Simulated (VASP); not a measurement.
# AlCr₂C: which moments are parallel?

AlCr₂C (space group P6₃/mmc, No. 194). Collinear spins, PBE+U in VASP. Arrows show the moments; their direction in space is only a way to draw them. Other atoms are drawn small. Thin lines mark a cell that repeats in the calculation.

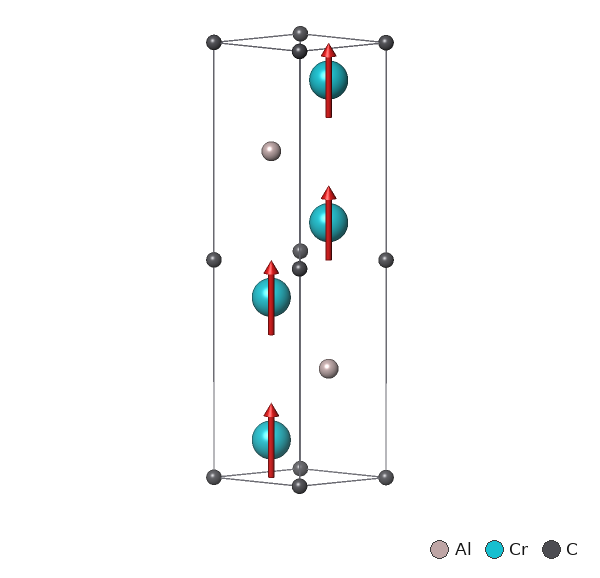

The Cr atoms carry 3.12 μB each, as VASP attributes them to the atoms. Weaker moments, up to 0.41 μB on C and 0.12 μB on Al, have no arrow. All Cr moments point the same way: the order is ferromagnetic. Whether this order is the lowest in energy takes runs of other orders to tell.

Measured cost: 48 s on 1 MPI rank of AMD EPYC 9R45 (Zen 5), shared host (VASP, SCF, PBE+U, spin-polarised, AlCr2C, 8 atoms, k-mesh 7×7×2, cutoff 480 eV).
